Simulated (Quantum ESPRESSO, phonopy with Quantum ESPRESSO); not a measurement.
# SiC (Moissanite 3C): linear response and finite displacements, part 3 of 4

Aim: phonons of SiC (Moissanite 3C) by perturbation theory and by displaced supercells.

Quantum ESPRESSO 7.5; DFT LDA, scalar-relativistic, plane waves, PseudoDojo norm-conserving pseudopotentials.

So far, highest frequency (cm⁻¹): step 7 (interpolated phonon bands) 973. The relaxed cell has a = 4.326 Å (conventional setting).

### 9. Zone-centre analysis

A rigid shift of the crystal must cost nothing, but grids and finite bases break this; the acoustic sum rule is imposed before the matrix is diagonalised again. With Born charges the intensities follow, and the static dielectric tensor.

Contents of dynmat.in:

```
&input
   fildyn = 'x.dyn1'
   asr = 'simple'
   fileig = 'dynmat.eig'
   lperm = .true.
/
```

Run with:

```sh
$ dynmat.x -in dynmat.in > dynmat.out
```

Numbers of over 12 decimals in the logs are rounded to 6 here.

The program printed:

```text
[banner, memory and clock lines left out]
Program DYNMAT v.7.5

     Reading Dynamical Matrix from file x.dyn1
     ...Force constants read
     ...epsilon and Z* read
     A direction for q was not specified:TO-LO splitting will be absent

     Polarizability (A^3 units)
     multiply by 0.336784 for Clausius-Mossotti correction
         9.512400   -0.000000   -0.000000
        -0.000000    9.512400   -0.000000
         0.000000   -0.000000    9.512400

     IR activities are in (D/A)^2/amu units

# mode   [cm-1]    [THz]      IR
    1     -0.00   -0.0000    0.0000
    2      0.00    0.0000    0.0000
    3      0.00    0.0000    0.0000
    4    798.12   23.9270   20.3474
    5    798.12   23.9270   20.3474
    6    798.12   23.9270   20.3474

Electronic dielectric permittivity tensor (relative, adimensional)
         6.907788   -0.000000   -0.000000
        -0.000000    6.907788   -0.000000
         0.000000   -0.000000    6.907788

 ... with zone-center polar mode contributions
        10.274850   -0.000000   -0.000000
        -0.000000   10.274850   -0.000000
        -0.000000   -0.000000   10.274850
```

It took 0.45 s on 1 thread of Arm Neoverse V1, shared host.

Numbers from this step:

| Property | Result |
| --- | --- |
| mean static dielectric constant | 10.27 |

Unit eigenvectors of the mass-weighted matrix after the sum rule; no LO-TO term. Modes at Γ, with each element's share of the kinetic energy:

| mode | frequency (cm⁻¹) | symmetry | Si % | C % |
| --- | --- | --- | --- | --- |
| 1 | 0.0 | acoustic | 70 | 30 |
| 2 | 0.0 | acoustic | 70 | 30 |
| 3 | 0.0 | acoustic | 70 | 30 |
| 4 | 798.1 | T2 | 30 | 70 |
| 5 | 798.1 | T2 | 30 | 70 |
| 6 | 798.1 | T2 | 30 | 70 |

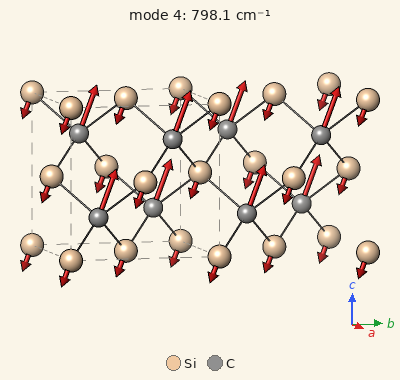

Displacement patterns of mode 4 at Γ; arrows are exaggerated. Bonds to atoms that aren't drawn are left out. 1×2×1 conventional cells are drawn. Some periodic images of atoms are drawn too.

Degenerate modes summed, no LO-TO term. Infrared lines, with heights relative to the strongest:

| position (cm⁻¹) | lines merged | label | IR intensity, relative |
| --- | --- | --- | --- |
| 798 | 3 | T2 | 100 |

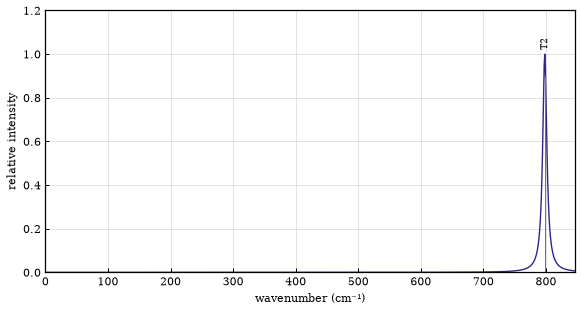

The infrared spectrum, broadened with Lorentzians of width 8 cm⁻¹; bars mark the lines.

Static dielectric tensor (ions relaxed, fixed cell):

```
10.27  0.00  0.00
 0.00 10.27  0.00
 0.00  0.00 10.27
```

The rule moves no optical mode by more than 0.1 cm⁻¹.

### 10. Sum rules set otherwise (asr no)

Without the rule the raw error of the acoustic modes shows.

Contents of dynmat.in:

```
&input
   fildyn = 'x.dyn1'
   asr = 'no'
   fileig = 'dynmat.eig'
   lperm = .true.
/
```

Run with:

```sh
$ dynmat.x -in dynmat.in > dynmat.out
```

The program printed:

```text
[banner, memory and clock lines left out]
Program DYNMAT v.7.5

     Reading Dynamical Matrix from file x.dyn1
     ...Force constants read
     ...epsilon and Z* read
     A direction for q was not specified:TO-LO splitting will be absent

     Polarizability (A^3 units)
     multiply by 0.336784 for Clausius-Mossotti correction
         9.512400   -0.000000   -0.000000
        -0.000000    9.512400   -0.000000
         0.000000   -0.000000    9.512400

     IR activities are in (D/A)^2/amu units

# mode   [cm-1]    [THz]      IR
    1      1.01    0.0303    0.0000
    2      1.01    0.0303    0.0000
    3      1.01    0.0303    0.0000
    4    798.12   23.9271   20.3695
    5    798.12   23.9271   20.3695
    6    798.12   23.9271   20.3695

Electronic dielectric permittivity tensor (relative, adimensional)
         6.907788   -0.000000   -0.000000
        -0.000000    6.907788   -0.000000
         0.000000   -0.000000    6.907788

 ... with zone-center polar mode contributions
        10.278487    0.000000   -0.000000
         0.000000   10.278487    0.000000
        -0.000000    0.000000   10.278487
```

It took 0.45 s on 1 thread.

Numbers from this step:

* mean static dielectric constant: 10.28

Zone-centre frequencies as printed; negative means imaginary. Modes:

| mode | frequency (cm⁻¹) |
| --- | --- |
| 1 | 1.01 |
| 2 | 1.01 |
| 3 | 1.01 |
| 4 | 798.1 |
| 5 | 798.1 |
| 6 | 798.1 |

Against the first rule no mode moves by more than 1.1 cm⁻¹.

### 11. Sum rules set otherwise: a sum rule for molecules or wires on a crystal

This rule also removes rotations, which suits molecules and not a crystal; it is tried to see the harm.

Contents of dynmat.in:

```
&input
   fildyn = 'x.dyn1'
   asr = 'zero-dim'
   fileig = 'dynmat.eig'
   lperm = .true.
/
```

Run with:

```sh
$ dynmat.x -in dynmat.in > dynmat.out
```

The program printed:

```text
[banners, grids, parts of the stress and lines that vanish by symmetry left out]
[banner, memory and clock lines left out]
Program DYNMAT v.7.5

     Reading Dynamical Matrix from file x.dyn1
     ...Force constants read
     ...epsilon and Z* read
     Acoustic Sum Rule: || Z*(ASR) - Z*(orig)|| =    5.447876E+00
     Acoustic Sum Rule: ||dyn(ASR) - dyn(orig)||=    1.147245E+00
     A direction for q was not specified:TO-LO splitting will be absent

     Polarizability (A^3 units)
     multiply by 0.336784 for Clausius-Mossotti correction
         9.512400   -0.000000   -0.000000
        -0.000000    9.512400   -0.000000
[...]
IR activities are in (D/A)^2/amu units

# mode   [cm-1]    [THz]      IR
    1     -0.00   -0.0000    0.0000
    2     -0.00   -0.0000    0.0000
    3      0.00    0.0000    0.0000
    4      0.00    0.0000    0.0000
    5      0.00    0.0000    0.0000
    6    798.12   23.9271   20.3474

Electronic dielectric permittivity tensor (relative, adimensional)
[...]
... with zone-center polar mode contributions
[...]
-1.122352    8.030140    1.122352
        -1.122352    1.122352    8.030140
```

Wall time 0.45 s (1 thread).

The run ended normally, but on settings that are not sound.

The fault: a sum rule for molecules or wires on a crystal; 2 optical modes are projected out to zero frequency, as if they were rotations, and the static dielectric tensor is spoilt.

For a crystal the rule has to be 'simple' or 'crystal'.

Zone-centre frequencies as printed; negative means imaginary. Modes:

| mode | frequency (cm⁻¹) |
| --- | --- |
| 1 | 0 |
| 2 | 0 |
| 3 | 0 |
| 4 | 0 |
| 5 | 0 |
| 6 | 798.1 |

### 12. Modes along a direction of q (1 0 0)

A longitudinal polar mode sets up a macroscopic field that stiffens it; the term hangs on the direction from which q goes to zero.

Contents of dynmat.in:

```
&input
   fildyn = 'x.dyn1'
   asr = 'simple'
   fileig = 'dynmat.eig'
   q(1) = 1.0
   q(2) = 0.0
   q(3) = 0.0
/
```

Run with:

```sh
$ dynmat.x -in dynmat.in > dynmat.out
```

The program printed:

```text
[banner, memory and clock lines left out]
Program DYNMAT v.7.5

     Reading Dynamical Matrix from file x.dyn1
     ...Force constants read
     ...epsilon and Z* read

     Polarizability (A^3 units)
     multiply by 0.336784 for Clausius-Mossotti correction
         9.512400   -0.000000   -0.000000
        -0.000000    9.512400   -0.000000
         0.000000   -0.000000    9.512400

     IR activities are in (D/A)^2/amu units

# mode   [cm-1]    [THz]      IR
    1      0.00    0.0000    0.0000
    2      0.00    0.0000    0.0000
    3      0.00    0.0000    0.0000
    4    798.12   23.9270   20.3474
    5    798.12   23.9270   20.3474
    6    973.39   29.1815   20.3474
```

Wall time 0.45 s (1 thread).

Numbers from this step:

```
highest mode moved by the LO-TO term : 973.4 cm⁻¹
```

Zone-centre frequencies as printed; negative means imaginary. Modes:

| mode | frequency (cm⁻¹) |
| --- | --- |
| 1 | 0 |
| 2 | 0 |
| 3 | 0 |
| 4 | 798.1 |
| 5 | 798.1 |
| 6 | 973.4 |

The field moves one mode, from 798 to 973 cm⁻¹; the others stay.

### 13. The dispersion under another sum rule (asr crystal)

The sum rule corrects the force constants themselves, so it can shift branches at any wavevector, low ones most.

Contents of matdyn.in:

```
&input
   asr = 'crystal'
   flfrc = 'x.fc'
   flfrq = 'x.freq'
   flvec = 'x.modes'
   q_in_band_form = .true.
   q_in_cryst_coord = .true.
/
8
  0.0000000   0.0000000   0.0000000   8  ! GAMMA
  0.0000000   0.5000000   0.5000000   8  ! X
 -0.0000000   0.6250000   0.3750000   1  ! U
 -0.3750000   0.3750000  -0.0000000   8  ! K
  0.0000000   0.0000000   0.0000000   8  ! GAMMA
 -0.0000000   0.5000000  -0.0000000   8  ! L
 -0.2500000   0.5000000   0.2500000   8  ! W
  0.0000000   0.5000000   0.5000000   1  ! X
```

Run with:

```sh
$ matdyn.x -in matdyn.in > matdyn.out
```

The program printed:

```text
[banner, memory and clock lines left out]
Program MATDYN v.7.5

 mass for atomic type   1 not given; uses mass from file x.fc
 mass for atomic type   2 not given; uses mass from file x.fc
 Norm of the difference between old and new effective charges:    3.773e-17

 Norm of the difference between old and new force-constants:   2.15443e-06
```

It took 0.46 s on 1 thread.

At the labelled points the branches move by no more than 0.1 cm⁻¹.

### 14. A changed mass

Force constants don't depend on the masses, so an isotope effect costs no new response.

Contents of matdyn.in:

```
&input
   asr = 'simple'
   flfrc = 'x.fc'
   flfrq = 'x.freq'
   flvec = 'x.modes'
   q_in_band_form = .true.
   q_in_cryst_coord = .true.
   amass(1) = 28.085
   amass(2) = 24.022
/
8
  0.0000000   0.0000000   0.0000000   8  ! GAMMA
  0.0000000   0.5000000   0.5000000   8  ! X
 -0.0000000   0.6250000   0.3750000   1  ! U
 -0.3750000   0.3750000  -0.0000000   8  ! K
  0.0000000   0.0000000   0.0000000   8  ! GAMMA
 -0.0000000   0.5000000  -0.0000000   8  ! L
 -0.2500000   0.5000000   0.2500000   8  ! W
  0.0000000   0.5000000   0.5000000   1  ! X
```

Run with:

```sh
$ matdyn.x -in matdyn.in > matdyn.out
```

The program printed:

```text
[banner, memory and clock lines left out]
Program MATDYN v.7.5
```

The job ended after 0.46 s (1 thread).

Matdyn.x, sum rule simple. Phonon branches along the path, in cm⁻¹:

| point | branch 1 | branch 2 | branch 3 | branch 4 | branch 5 | branch 6 |
| --- | --- | --- | --- | --- | --- | --- |
| Γ | 0 | 0 | 0 | 643 | 643 | 785 |
| X | 334 | 334 | 587 | 596 | 596 | 635 |
| U | 308 | 427 | 541 | 573 | 602 | 639 |
| jump to K | 308 | 427 | 541 | 573 | 602 | 639 |
| Γ | 0 | 0 | 0 | 643 | 643 | 785 |
| L | 231 | 231 | 595 | 616 | 617 | 617 |
| W | 366 | 409 | 544 | 551 | 613 | 631 |
| X | 334 | 334 | 587 | 596 | 596 | 635 |

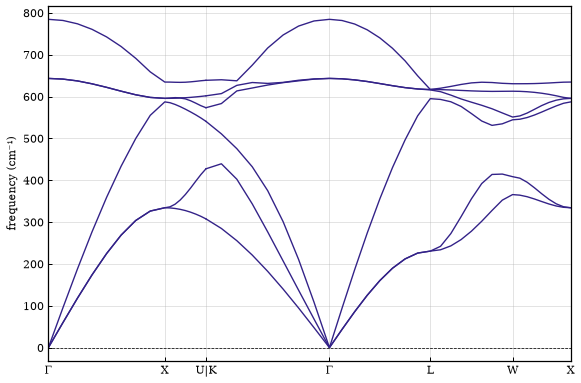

Phonon branches along the path.

The top of the path falls from 973 to 785 cm⁻¹, a ratio of 0.81; a mode of that atom alone would give 0.71.

### 15. Displaced cells

Forces on all atoms of a supercell with one atom moved give a row of the force constants; symmetry keeps the number of cells small.

phonopy's generate_displacements, with the cell and distance of the script printed below, gave the displaced supercells; each was written as a pw.x input.

Contents of disp-001.in:

```
&control
   calculation = 'scf'
   prefix = 'x'
   outdir = './tmp'
   pseudo_dir = './pseudo'
   tprnfor = .true.
/
&system
   ibrav = 0
   nat = 16
   ntyp = 2
   ecutwfc = 82.0
   occupations = 'fixed'
   nbnd = 34
/
&electrons
   conv_thr = 1.0d-10
   mixing_beta = 0.7
   electron_maxstep = 100
/
ATOMIC_SPECIES
 Si     28.0850  Si.upf
 C      12.0110  C.upf
CELL_PARAMETERS angstrom
    -4.325586656    0.000000000    4.325586656
     0.000000000    4.325586656    4.325586656
    -4.325586656    4.325586656    0.000000000
ATOMIC_POSITIONS crystal
 Si     0.004904122   0.000000000   0.000000000
 Si     0.500000000   0.000000000   0.000000000
 Si     0.000000000   0.500000000   0.000000000
 Si     0.500000000   0.500000000   0.000000000
 Si     0.000000000   0.000000000   0.500000000
 Si     0.500000000   0.000000000   0.500000000
 Si     0.000000000   0.500000000   0.500000000
 Si     0.500000000   0.500000000   0.500000000
 C      0.125000000   0.125000000   0.125000000
 C      0.625000000   0.125000000   0.125000000
 C      0.125000000   0.625000000   0.125000000
 C      0.625000000   0.625000000   0.125000000
 C      0.125000000   0.125000000   0.625000000
 C      0.625000000   0.125000000   0.625000000
 C      0.125000000   0.625000000   0.625000000
 C      0.625000000   0.625000000   0.625000000
K_POINTS automatic
 5 5 5 0 0 0
```

Run with:

```sh
$ OMP_NUM_THREADS=1 pw.x -in disp-001.in > disp-001.out
```

The program printed:

```text
[banners, grids, parts of the stress and lines that vanish by symmetry left out]
[banner, memory and clock lines left out]
Program PWSCF v.7.5

[...]
kinetic-energy cutoff     =      82.0000  Ry
     charge density cutoff     =     328.0000  Ry
     scf convergence threshold =      1.0E-10
[...]
Exchange-correlation= SLA  PW   NOGX NOGC
                           (   1   4   0   0   0   0   0)
[...]
2 Sym. Ops. (no inversion) found
[...]
number of k points=    39
[...]
c_bands:  1 eigenvalues not converged
     c_bands:  1 eigenvalues not converged
     c_bands:  1 eigenvalues not converged
     c_bands:  1 eigenvalues not converged
[...]
c_bands:  1 eigenvalues not converged
     c_bands:  1 eigenvalues not converged
[...]
End of self-consistent calculation
[...]
highest occupied, lowest unoccupied level (ev):     9.5550   10.8071
!    total energy              =    -165.06939041 Ry
[...]
convergence has been achieved in  14 iterations
[...]
atom    1 type  1   force =     0.02191699   -0.00110555   -0.02191699
     atom    2 type  1   force =    -0.00476254    0.00002186    0.00476254
     atom    3 type  1   force =     0.00186923    0.00249067    0.00227005
     atom    4 type  1   force =    -0.00224591   -0.00251434   -0.00191387
     atom    5 type  1   force =    -0.00227005    0.00249067   -0.00186923
     atom    6 type  1   force =     0.00191387   -0.00251434    0.00224591
     atom    7 type  1   force =     0.00024432   -0.00002040   -0.00024432
     atom    8 type  1   force =    -0.00038928    0.00001623    0.00038928
     atom    9 type  2   force =    -0.00684694    0.00498142    0.00684694
     atom   10 type  2   force =    -0.00600542   -0.00396862    0.00600542
     atom   11 type  2   force =    -0.00191995    0.00006491    0.00200725
     atom   12 type  2   force =     0.00023500   -0.00000267   -0.00024667
     atom   13 type  2   force =    -0.00200725    0.00006491    0.00191995
     atom   14 type  2   force =     0.00024667   -0.00000267   -0.00023500
     atom   15 type  2   force =     0.00001181   -0.00023112   -0.00001181
     atom   16 type  2   force =     0.00000946    0.00022904   -0.00000946
     Total force =     0.035913     Total SCF correction =     0.000004

     XML data file, charge density, pseudopotentials, collected wavefunctions
```

The job ended after 13 min (1 thread).

Numbers from this step:

```yaml
gap_on_the_k_mesh: 1.252 eV
```

### 16. Displaced cells

disp-002.in, as its differences from disp-001.in of step 15:

```diff
@@ -28,3 +28,3 @@
 ATOMIC_POSITIONS crystal
- Si     0.004904122   0.000000000   0.000000000
+ Si     0.000000000   0.000000000   0.000000000
  Si     0.500000000   0.000000000   0.000000000
@@ -36,3 +36,3 @@
  Si     0.500000000   0.500000000   0.500000000
- C      0.125000000   0.125000000   0.125000000
+ C      0.129904122   0.125000000   0.125000000
  C      0.625000000   0.125000000   0.125000000
```

Run with:

```sh
$ OMP_NUM_THREADS=1 pw.x -in disp-002.in > disp-002.out
```

The program printed:

```text
[banners, grids, parts of the stress and lines that vanish by symmetry left out]
[banner, memory and clock lines left out]
Program PWSCF v.7.5

[...]
kinetic-energy cutoff     =      82.0000  Ry
     charge density cutoff     =     328.0000  Ry
     scf convergence threshold =      1.0E-10
[...]
Exchange-correlation= SLA  PW   NOGX NOGC
                           (   1   4   0   0   0   0   0)
[...]
2 Sym. Ops. (no inversion) found
[...]
number of k points=    39
[...]
c_bands:  1 eigenvalues not converged
     c_bands:  1 eigenvalues not converged
     c_bands:  1 eigenvalues not converged
     c_bands:  1 eigenvalues not converged
[...]
c_bands:  1 eigenvalues not converged
     c_bands:  1 eigenvalues not converged
[...]
End of self-consistent calculation
[...]
atom    3 type  1   force =    -0.00200900   -0.00007118    0.00191734
     atom    4 type  1   force =     0.00023558   -0.00001249   -0.00024442
     atom    5 type  1   force =    -0.00191734   -0.00007118    0.00200900
     atom    6 type  1   force =     0.00024442   -0.00001249   -0.00023558
     atom    7 type  1   force =     0.00001368   -0.00022555   -0.00001368
     atom    8 type  1   force =     0.00000756    0.00023331   -0.00000756
     atom    9 type  2   force =     0.01982460    0.00119407   -0.01982460
     atom   10 type  2   force =    -0.00260601   -0.00000014    0.00260601
     atom   11 type  2   force =     0.00045950    0.00149854    0.00110245
     atom   12 type  2   force =    -0.00111667   -0.00149189   -0.00046651
     atom   13 type  2   force =    -0.00110245    0.00149854   -0.00045950
     atom   14 type  2   force =     0.00046651   -0.00149189    0.00111667
     atom   15 type  2   force =     0.00038549   -0.00000656   -0.00038549
     atom   16 type  2   force =    -0.00003297    0.00000081    0.00003297
     Total force =     0.032223     Total SCF correction =     0.000004

     XML data file, charge density, pseudopotentials, collected wavefunctions


[key lines of the parts left out:]
!    total energy              =    -165.06947433 Ry
convergence has been achieved in  14 iterations
```

Wall time 13 min (1 thread).

Read from the output:

| Property | Result |
| --- | --- |
| gap on the k-mesh | 1.292 eV |

[end of part 3 of 4]

[Host names and launcher messages were left out of these logs when they were recorded.]

[Logs are printed without paths, hosts, clocks, repeated set-up lines and the standing remarks that a program may print on its own settings, such as how far it seeks lower states.]

[Hosts, paths, dates, database ids (printed as entryN), source tags and the programs' standing remarks are cut or masked in the printed files.]
